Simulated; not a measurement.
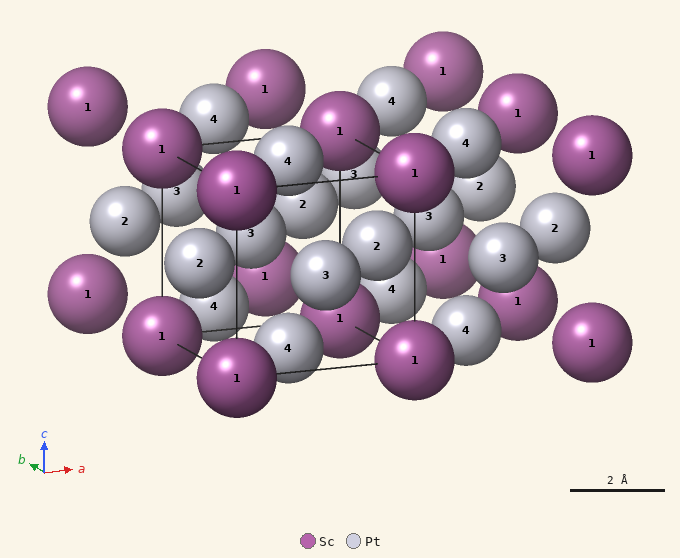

The input geometry (spheres-only view of the cell of the calculation, repeated 2 × 2 × 1, seen slightly off an axis; atoms are numbered from 1 in the order of the input).

## Run report: ScPt3, single-point calculation

The run: single-point calculation of ScPt3 (Pm-3m, 4 atoms in the cell). Method and program: DFT, revPBE, plane waves, PAW, no spin polarisation.

The structure derives from an entry of the Crystallography Open Database. Figures and captions count atoms from 1; the log counts them from 0 in places.

### Input
```yaml
crystal:
  lattice:
    - [4.1341053772, 0.0, 0.0]
    - [0.0, 4.1341053772, 0.0]
    - [0.0, 0.0, 4.1341053772]
  atoms:
    - { symbol: Sc, position: [0.0, 0.0, 0.0] }
    - { symbol: Pt, position: [0.0, 0.5, 0.5] }
    - { symbol: Pt, position: [0.5, 0.0, 0.5] }
    - { symbol: Pt, position: [0.5, 0.5, 0.0] }
basis:
  xc_grid: 2
kpoints:
  mp_grid: { grid: [5, 5, 5] }
hamiltonian:
  xc: revpbe
scf:
  occupations: { method: gaussian, width: 0.1 }
output:
  forces: true
  eigenvalues: true
  stress: true
```

Launched with:
```bash
dft run input.yaml --threads 1 --pin off --max-ram 2560MiB --backend cpu --events-out ev --progress --plain --runs-dir out
```

### The program's output
```
Engine: dft, aarch64-unknown-linux-gnu
Pseudopotentials: kind: paw
Pseudopotential: Sc, paw, valence charge 11, recommended cutoff 420 eV (normal), Sc.paw
Pseudopotential: Pt, paw, valence charge 18, recommended cutoff 420 eV (normal), Pt.paw
Functional definition: revPBE
  parameter kappa = 1.245
  parameter beta = 0.06672455060314922
  exchange = pbe_x(kappa = kappa, mu = beta*pi^2/3)
  correlation = pbe_c(beta = beta)
Crystal: 4 atoms, lattice volume = 70.655 Å³
Basis set: ecut = 420 eV, 1357 PW (Γ), exchange–correlation on 60×60×60 points (8 copies of the dense FFT grid, shifted against one another)
Bands: 39, of which v1, the nominal top of the filled ones, is band 33 counted from 1 (32 counted from 0)
Symmetry: 48 space group operations
Space group: Pm-3m (ITA 221), of the structure as read, at distance tolerance 4.1e-5 Å
k-points: 10 of 125
Non-local potential: Sc, projectors of the file, l = 0: 3, l = 1: 2, l = 2: 3, l = 3: 1
Non-local potential: Pt, projectors of the file, l = 0: 3, l = 1: 2, l = 2: 2, l = 3: 1
PAW form: soft (Blöchl's): semilocal exchange-correlation on the pseudo side does not see the compensation charge
PAW frozen core: Sc, regenerated for the run's functional, and the local potential with it (the file was generated under x = pbe(κ = 0.804, μ = 0.2195149727645171), c = pbe(β = 0.06672455060314922))
PAW frozen core: Pt, regenerated for the run's functional, and the local potential with it (the file was generated under x = pbe(κ = 0.804, μ = 0.2195149727645171), c = pbe(β = 0.06672455060314922))
PAW one-centre angular grid: Sc, 590 points (default); XC on 64 Gauss nodes
PAW one-centre angular grid: Pt, 590 points (default); XC on 64 Gauss nodes
Initial density: superposition of atomic densities (neutral atoms: chi_scale 0, normalization atom), corrected by the library's trained network
Initial wavefunctions: pseudopotential atomic-orbital guess
Functional: x = revpbe(κ = 1.245, μ = 0.2195149727645171), c = pbe(β = 0.06672455060314922)
SCF iter   1: F=—  HF=-39741.313666 eV  |F-HF|=—  |Δ(HF+E_count)|=         —  Δρ=6.28e-3  dr2=2.41e-2  ethr=1.77e-3  ⟨swp⟩=4.5  Hψ=1187  notcnv=0
preconditioner: auto → Resta (q_TF=auto, 2.691 Å⁻¹)  ε∞=22.9  [insulator: Δε(μ)=0.120 eV  Ē_g=5.417 eV  σ=0.100 eV  W_gap=0.51  n_scr=26 (ndim 8)  ℏωp=25.4 eV  f_vac=0.000  D(μ)=1.65/eV (n_scr^D=6)  ε∞_Penn≈22.9]
SCF iter   2: F=—  HF=-39741.313246 eV  |F-HF|=—  |Δ(HF+E_count)|=   4.20e-4  Δρ=2.99e-3  dr2=4.88e-3  ethr=3.71e-5  ⟨swp⟩=2.1  Hψ=585  notcnv=0
SCF iter   3: F=—  HF=-39741.312811 eV  |F-HF|=—  |Δ(HF+E_count)|=   4.35e-4  Δρ=5.29e-4  dr2=1.30e-4  ethr=7.51e-6  ⟨swp⟩=2.0  Hψ=492  notcnv=0
automatic band count: iteration 3 solves 38 bands in place of 39: the levels show a gap, and the empty bands left out lie too high to hold charge; the band table lists the bands solved (type scf.n_extra_bands for more)
SCF iter   4: F=—  HF=-39741.312829 eV  |F-HF|=—  |Δ(HF+E_count)|=   1.82e-5  Δρ=1.08e-4  dr2=1.01e-5  ethr=1.99e-7  ⟨swp⟩=2.3  Hψ=594  notcnv=0
SCF iter   5: F=—  HF=-39741.312803 eV  |F-HF|=—  |Δ(HF+E_count)|=   2.65e-5  Δρ=3.17e-5  dr2=7.88e-7  ethr=1.56e-8  ⟨swp⟩=2.0  Hψ=509  notcnv=0
SCF iter   6: F=-39741.312803 eV  HF=-39741.312803 eV  |F-HF|=2.36e-9  |Δ(HF+E_count)|=   1.01e-7  Δρ=5.59e-6  dr2=2.32e-8  ethr=1.54e-10  ⟨swp⟩=10.5  Hψ=1751  notcnv=0
automatic band count: iteration 6 solves 39 bands in place of 38: the levels no longer show a gap clear of their residuals, so the SCF keeps every band
SCF 1 converged in 6 iterations: F = -39741.312803 eV  dr2 = 2.32e-8
  greatest PAW one-centre occupation: 1.000 electrons in one spin orbital (limit 2), on the Pt atom at site 2 (counted from 0), in its partial waves of l = 0
```

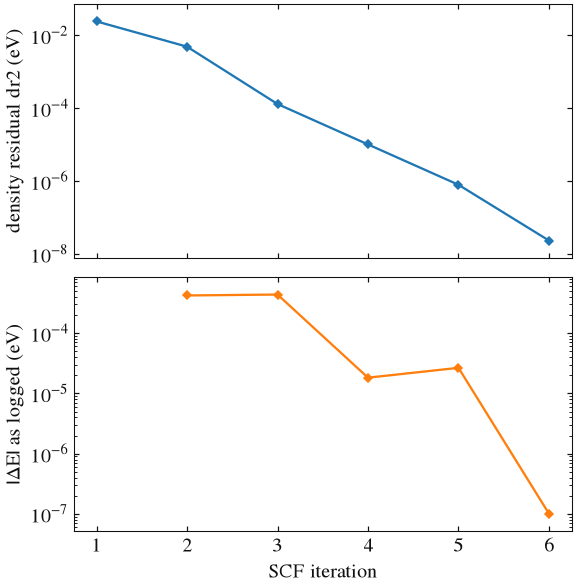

Convergence of the self-consistent field: density residual dr2 and size of the energy change against the SCF iteration. The residual falls at every step.

```
SCF converged after 6 iterations
Free energy (F): -39741.312803 eV
Harris-Foulkes:  -39741.312803 eV  (|F-HF|=2.36e-9)
Internal energy: -39741.303962 eV  (E = F + TS)
E sigma→0 (E₀):  -39741.308383 eV
Entropy (-TS):   -0.008840 eV (-2.210 meV/atom)
Fermi energy:    17.732968 eV
--- Per-component energies (eV) ---
  E_band       = -737.655254
  E_kinetic    = 2168.732298
  E_local      = -5972.177198  (includes V_loc(G=0)·N_el)
  E_nonlocal   = 676.591109
  E_hartree    = 2201.735206
  E_xc         = -889.647105
  E_vxc        = -1036.201292  (∫ρ·V_xc dr)
  E_paw        = -29348.115033  (= ΣΔE_a)
  E_vpaw       = -978.078718  (= ΣTr[D̂ρ^β])
  E_aug_tail   = 0.000612  (compensation charges beyond the density's cutoff)
  E_ewald      = -8578.304962
  E_core_change = -0.118889  (= ΣΔE_core)
  E_smearing   = -0.008840  (= −TS)
  E_closure    = -0.000000  (closes the sum)
  Σ components = -39741.312803   (vs F -39741.312803, Δ=0.00e0)
--- Forces (eV/Å), atoms counted from 1 ---
  atom   1  Sc    -0.00000000     0.00000000    -0.00000000
  atom   2  Pt     0.00000000     0.00000000     0.00000000
  atom   3  Pt     0.00000000    -0.00000000     0.00000000
  atom   4  Pt    -0.00000000     0.00000000     0.00000000
  max |Σ_I F_I| component: 8.91e-29 eV/Å
--- Stress (GPa, compression-positive) ---
      -11.838951       0.000000       0.000000
        0.000000     -11.838951       0.000000
        0.000000       0.000000     -11.838951
  P = ⅓ Tr σ = -11.8390 GPa (-118.390 kbar)
--- Band table (eV; the first three rows and the last of 10) ---
  k-point 0: bands = ["-80.1704", "-80.1554", "-80.1554", "-34.4857", "-34.4857", "-34.4857", "-34.3758", "-34.3758", "-34.3758", "-34.3101", "-34.3101", "-34.3101", "-31.9171", "-10.4616", "-10.4616", "-10.4616", "9.6287", "12.4543", "12.6592", "12.6592", "12.9439", "12.9439", "12.9439", "15.4115", "15.4115", "15.4115", "16.8150", "16.8150", "17.6450", "18.0697", "18.0697", "18.0697", "20.0430", "20.0430", "20.0430", "20.5400", "20.5400", "21.4432", "21.4432"]
  k-point 1: bands = ["-80.1691", "-80.1567", "-80.1554", "-34.4765", "-34.4765", "-34.4701", "-34.3785", "-34.3785", "-34.3764", "-34.3280", "-34.3167", "-34.3167", "-31.9153", "-10.4718", "-10.4629", "-10.4629", "10.0773", "12.6936", "12.7916", "13.0179", "13.0908", "13.1961", "13.1961", "15.1935", "15.4906", "15.4906", "16.4896", "16.8343", "16.9939", "16.9939", "17.3084", "17.9596", "18.0705", "19.9662", "19.9662", "20.3847", "20.6811", "21.4157", "22.4684"]
  k-point 2: bands = ["-80.1662", "-80.1596", "-80.1554", "-34.4579", "-34.4579", "-34.4283", "-34.3863", "-34.3863", "-34.3771", "-34.3735", "-34.3277", "-34.3277", "-31.9125", "-10.4883", "-10.4650", "-10.4650", "11.2214", "12.7526", "13.2406", "13.4172", "13.8615", "13.9071", "13.9071", "14.7541", "15.1430", "15.1430", "15.6153", "15.9758", "16.0688", "16.0688", "16.3157", "17.0019", "18.0719", "19.3929", "19.3929", "20.1083", "20.3052", "21.3756", "23.7492"]
  k-point 9: bands = ["-80.1613", "-80.1599", "-80.1599", "-34.5299", "-34.4580", "-34.4566", "-34.4566", "-34.3341", "-34.3341", "-34.3205", "-34.3178", "-34.3178", "-31.9139", "-10.4781", "-10.4753", "-10.4753", "12.1749", "12.4942", "12.4942", "12.8982", "14.5755", "14.5755", "14.8754", "15.0253", "15.4785", "15.4785", "15.8103", "15.8103", "16.4072", "16.6339", "16.6339", "17.7222", "17.8656", "18.9438", "18.9438", "19.8699", "19.8699", "20.9600", "21.2756"]
```

### Summary

- outcome: converged
- space group (tolerance 0.01 Å): Pm-3m (221)
- electrons treated: 65
- free energy: −39741.3128 eV
- Fermi energy: 17.733 eV
- gap on the k-point mesh: none (metallic)
- pressure: −11.84 GPa
- largest force (length of the vector): under 0.001 eV/Å
- hardware: 1 thread of Arm Neoverse V1, 24 GiB of memory available, shared host
- wall time: 1.7 s
- peak memory: 0.31 GiB

Settings chosen away from the usual ones: hamiltonian.xc set to revpbe (from pbe); kpoints.mp_grid.grid set to [5, 5, 5] (from [10, 10, 10]); basis.xc_grid set to 2; basis.ecutwfc removed. These settings are looser than, or depart from, a standard set-up, so the numbers are not reference values for this system. Spin–orbit coupling is left out, which matters for Pt.
